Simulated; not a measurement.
## What a change does: single-point calculation on AlInSb$_{2}$

System: AlInSb$_{2}$ (Pm, 4 atoms in the cell).
Method of run A: DFT r2SCAN, scalar-relativistic, plane waves, PAW, no spin polarisation.

The structure derives from a Materials Project entry. Text and figures count atoms from 1; the logs count them from 0 in places.

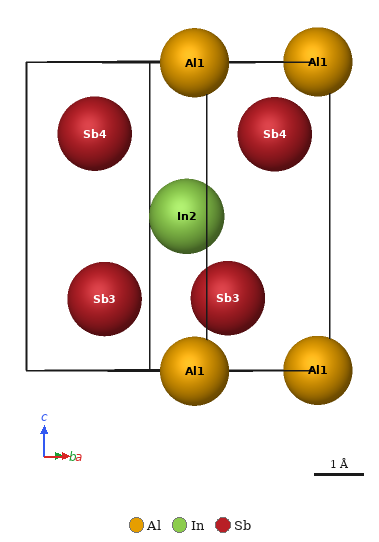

Fig. 1: The input geometry (spheres-only view of the cell of the calculation, set on other vectors, seen at an oblique angle; atoms are numbered from 1 in the order of the input). An atom can appear more than once, as a periodic image.

## Input file, run A
```yaml
crystal:
  lattice:
    - [4.4978524244, 0.0, 0.0]
    - [0.0, 4.4978524244, 0.0]
    - [0.0, 0.0, 6.3580304313]
  atoms:
    - { symbol: Al, position: [0.0, -0.0666984978, 0.0] }
    - { symbol: In, position: [0.5, 0.5475030868, 0.5] }
    - { symbol: Sb, position: [0.0, 0.4335417525, 0.2330317749] }
    - { symbol: Sb, position: [0.5, 0.0364436176, 0.7669682251] }
basis:
  ecutwfc: 500
kpoints:
  mp_grid: { grid: [6, 6, 4] }
hamiltonian:
  xc: r2scan
scf:
  occupations: { method: gaussian, width: 0.05 }
output:
  forces: true
  stress: true
  eigenvalues: true
```

Launched with:
```bash
dft run input.yaml --threads 2 --pin off --max-ram 5120MiB --backend cpu --events-out ev --progress --plain --runs-dir out
```

Hardware: 2 threads of Arm Neoverse V1, 24 GiB of memory available, shared host.

## Output, shortened to warnings, some set-up lines, iterations and results (run A)
```
Basis set: ecut = 500 eV, 3299 PW (Γ), exchange–correlation on 144×144×192 points (64 copies of the dense FFT grid, shifted against one another)
Symmetry: 2 space group operations
k-points: 56 of 144 (time reversal used)
Initial density: superposition of atomic densities (neutral atoms: chi_scale 0, normalization atom), corrected by the library's trained network
[...]
SCF iter   1: F=—  HF=-19151.315310 eV  |F-HF|=—  |Δ(HF+E_count)|=         —  Δρ=5.06e-3  dr2=2.47e-2  dr2_τ=1.14e-2  ethr=1.77e-3  ⟨swp⟩=7.8  Hψ=7871  notcnv=0
SCF iter   2: F=—  HF=-19151.334403 eV  |F-HF|=—  |Δ(HF+E_count)|=   1.91e-2  Δρ=2.23e-3  dr2=5.01e-3  dr2_τ=8.77e-5  ethr=5.36e-5  ⟨swp⟩=2.0  Hψ=2968  notcnv=0  defer=56
SCF iter   3: F=—  HF=-19151.334284 eV  |F-HF|=—  |Δ(HF+E_count)|=   1.19e-4  Δρ=6.50e-4  dr2=3.93e-4  dr2_τ=1.20e-5  ethr=1.09e-5  ⟨swp⟩=2.0  Hψ=1806  notcnv=0
SCF iter   4: F=—  HF=-19151.334337 eV  |F-HF|=—  |Δ(HF+E_count)|=   5.35e-5  Δρ=9.77e-5  dr2=1.62e-5  dr2_τ=6.00e-7  ethr=8.54e-7  ⟨swp⟩=2.0  Hψ=1953  notcnv=0
SCF iter   5: F=—  HF=-19151.334348 eV  |F-HF|=—  |Δ(HF+E_count)|=   1.05e-5  Δρ=2.76e-5  dr2=1.42e-6  dr2_τ=3.22e-8  ethr=3.52e-8  ⟨swp⟩=2.0  Hψ=2045  notcnv=0
SCF iter   6: F=-19151.334348 eV  HF=-19151.334348 eV  |F-HF|=5.37e-8  |Δ(HF+E_count)|=   6.77e-7  Δρ=7.87e-6  dr2=7.55e-8  dr2_τ=1.88e-9  ethr=2.17e-10  ⟨swp⟩=5.8  Hψ=7835  …
SCF 1 converged in 6 iterations: F = -19151.334348 eV  dr2 = 7.55e-8
SCF converged after 6 iterations
Free energy (F): -19151.334348 eV
Harris-Foulkes:  -19151.334348 eV  (|F-HF|=5.37e-8)
Internal energy: -19151.334348 eV  (E = F + TS)
E sigma→0 (E₀):  -19151.334348 eV
Fermi energy:    6.974562 eV
--- Per-component energies (eV) ---
  E_band       = -506.252391
  E_kinetic    = 677.030788
  E_local      = -5278.491588  (includes V_loc(G=0)·N_el)
  E_nonlocal   = 1105.284079
  E_hartree    = 2321.844585
  E_xc         = -490.544789
  E_vxc        = -340.696313  (∫ρ·V_xc dr)
  E_paw        = -13864.336586  (= ΣΔE_a)
  E_vpaw       = -1335.414531  (= ΣTr[D̂ρ^β])
  E_aug_tail   = 0.000006  (compensation charges beyond the density's cutoff)
  E_vtau       = 22.339433  (kinetic-family band-sum trace: ∫τ·v_τ [+ j·A + Jᵃ·Aᵃ] dr)
  E_ewald      = -3624.038355
  E_core_change = 1.917512  (= ΣΔE_core)
  E_smearing   = -0.000000  (= −TS)
  E_closure    = -0.000000  (closes the sum)
  Σ components = -19151.334348   (vs F -19151.334348, Δ=0.00e0)
--- Forces (eV/Å), atoms counted from 1 ---
  atom   1  Al     0.00000000     0.13653035    -0.21594505
  atom   2  In     0.00000000    -0.33593812    -0.32886125
  atom   3  Sb     0.00000000     0.48319530     0.26294640
  atom   4  Sb     0.00000000    -0.28376144     0.28184004
  max |Σ_I F_I| component: 2.61e-5 eV/Å
--- Stress (GPa, compression-positive) ---
       -1.127301       0.000000       0.000000
        0.000000      -0.268513       0.536155
        0.000000       0.536156      -0.468155
  P = ⅓ Tr σ = -0.6213 GPa (-6.213 kbar)
```

The input of run B differs as follows (lines with − go, lines with + come):
```diff
-    - { symbol: Al, position: [0.0, -0.0666984978, 0.0] }
-    - { symbol: In, position: [0.5, 0.5475030868, 0.5] }
-    - { symbol: Sb, position: [0.0, 0.4335417525, 0.2330317749] }
-    - { symbol: Sb, position: [0.5, 0.0364436176, 0.7669682251] }
+    - { symbol: Al, position: [0.0, 0.0250119367, 0.0] }
+    - { symbol: In, position: [0.5, 0.4821863424, 0.5] }
+    - { symbol: Sb, position: [0.0, 0.5249218428, 0.2330317749] }
+    - { symbol: Sb, position: [0.5, -0.0136663566, 0.7669682251] }
```

Predict how the results change.

With the same functional and potentials, run B lies 29.8 meV per atom lower. The gap on the mesh goes from 0.73 to 0.92 eV. The pressure goes from −0.62 to −0.09 GPa. The largest force goes from 0.550 to 0.159 eV/Å. The number of SCF iterations is the same.

## Output, shortened to warnings, some set-up lines, iterations and results (run B)
```
Basis set: ecut = 500 eV, 3299 PW (Γ), exchange–correlation on 144×144×192 points (64 copies of the dense FFT grid, shifted against one another)
Symmetry: 2 space group operations
k-points: 56 of 144 (time reversal used)
Initial density: superposition of atomic densities (neutral atoms: chi_scale 0, normalization atom), corrected by the library's trained network
[...]
SCF iter   1: F=—  HF=-19151.433578 eV  |F-HF|=—  |Δ(HF+E_count)|=         —  Δρ=5.04e-3  dr2=2.53e-2  dr2_τ=1.23e-2  ethr=1.77e-3  ⟨swp⟩=7.9  Hψ=7874  notcnv=0
SCF iter   2: F=—  HF=-19151.453955 eV  |F-HF|=—  |Δ(HF+E_count)|=   2.04e-2  Δρ=2.20e-3  dr2=5.36e-3  dr2_τ=8.25e-5  ethr=5.50e-5  ⟨swp⟩=2.1  Hψ=2971  notcnv=0  defer=56
SCF iter   3: F=—  HF=-19151.453566 eV  |F-HF|=—  |Δ(HF+E_count)|=   3.90e-4  Δρ=6.44e-4  dr2=4.52e-4  dr2_τ=1.08e-5  ethr=1.16e-5  ⟨swp⟩=2.0  Hψ=1801  notcnv=0
SCF iter   4: F=—  HF=-19151.453596 eV  |F-HF|=—  |Δ(HF+E_count)|=   3.04e-5  Δρ=9.94e-5  dr2=1.87e-5  dr2_τ=6.52e-7  ethr=9.82e-7  ⟨swp⟩=2.0  Hψ=1946  notcnv=0
SCF iter   5: F=—  HF=-19151.453606 eV  |F-HF|=—  |Δ(HF+E_count)|=   1.03e-5  Δρ=2.90e-5  dr2=1.52e-6  dr2_τ=3.77e-8  ethr=4.07e-8  ⟨swp⟩=2.0  Hψ=1965  notcnv=0
SCF iter   6: F=-19151.453607 eV  HF=-19151.453607 eV  |F-HF|=4.67e-8  |Δ(HF+E_count)|=   6.98e-7  Δρ=8.11e-6  dr2=7.23e-8  dr2_τ=1.95e-9  ethr=2.17e-10  ⟨swp⟩=5.9  Hψ=7863  …
SCF 1 converged in 6 iterations: F = -19151.453607 eV  dr2 = 7.23e-8
SCF converged after 6 iterations
Free energy (F): -19151.453607 eV
Harris-Foulkes:  -19151.453607 eV  (|F-HF|=4.67e-8)
Internal energy: -19151.453607 eV  (E = F + TS)
E sigma→0 (E₀):  -19151.453607 eV
Fermi energy:    6.928942 eV
--- Per-component energies (eV) ---
  E_band       = -507.013181
  E_kinetic    = 677.854298
  E_local      = -5300.361896  (includes V_loc(G=0)·N_el)
  E_nonlocal   = 1105.574949
  E_hartree    = 2332.438866
  E_xc         = -490.819641
  E_vxc        = -341.089985  (∫ρ·V_xc dr)
  E_paw        = -13864.809498  (= ΣΔE_a)
  E_vpaw       = -1336.222759  (= ΣTr[D̂ρ^β])
  E_aug_tail   = 0.000006  (compensation charges beyond the density's cutoff)
  E_vtau       = 22.349274  (kinetic-family band-sum trace: ∫τ·v_τ [+ j·A + Jᵃ·Aᵃ] dr)
  E_ewald      = -3613.248204
  E_core_change = 1.917512  (= ΣΔE_core)
  E_smearing   = -0.000000  (= −TS)
  E_closure    = 0.000000  (closes the sum)
  Σ components = -19151.453607   (vs F -19151.453607, Δ=0.00e0)
--- Forces (eV/Å), atoms counted from 1 ---
  atom   1  Al     0.00000000    -0.03600487    -0.03300463
  atom   2  In     0.00000000     0.10444078    -0.05115328
  atom   3  Sb     0.00000000    -0.15420261     0.04074291
  atom   4  Sb     0.00000000     0.08575551     0.04341449
  max |Σ_I F_I| component: 1.12e-5 eV/Å
--- Stress (GPa, compression-positive) ---
       -0.177203       0.000000       0.000000
        0.000000      -0.027730      -0.195705
        0.000000      -0.195724      -0.073861
  P = ⅓ Tr σ = -0.0929 GPa (-0.929 kbar)
```

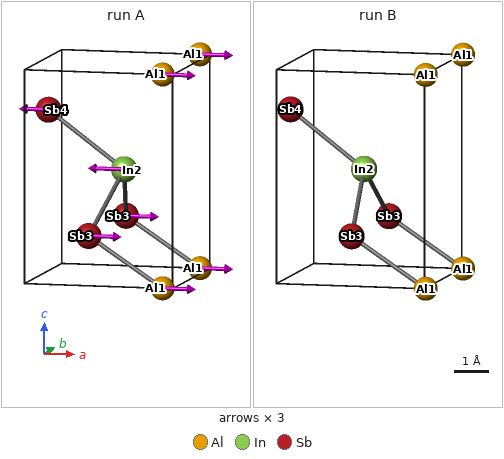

Fig. 2: The two input geometries at one scale (ball-and-stick view of the cell of the calculation, set on other vectors, seen slightly off an axis). The pink arrows on the first give the shifts of the atoms relative to the cell, with their mean removed, magnified 3 times. In2 moves most: 0.37 Å. Largest moves by element: In 0.37 Å, Al 0.34 Å, Sb 0.33 Å. (The mean shift of all atoms is removed.) The lattice vectors keep their values. Among the contacts that change: In2–Sb4 2.857 → 2.803 Å, In2–Sb3 2.864 → 2.824 Å, Al1–Sb4 2.733 → 2.699 Å.

## The two runs side by side

```csv
quantity,run A,run B
outcome,converged,converged
free energy per atom (eV),−4787.8336,−4787.8634
gap on the mesh (eV),0.73,0.92
pressure (GPa),−0.62,−0.09
largest force (eV/Å),0.550,0.159
SCF iterations,6,6
irreducible k-points,56,56
plane waves at Γ,3299,3299
wall time (shared host),24 s,25 s
```
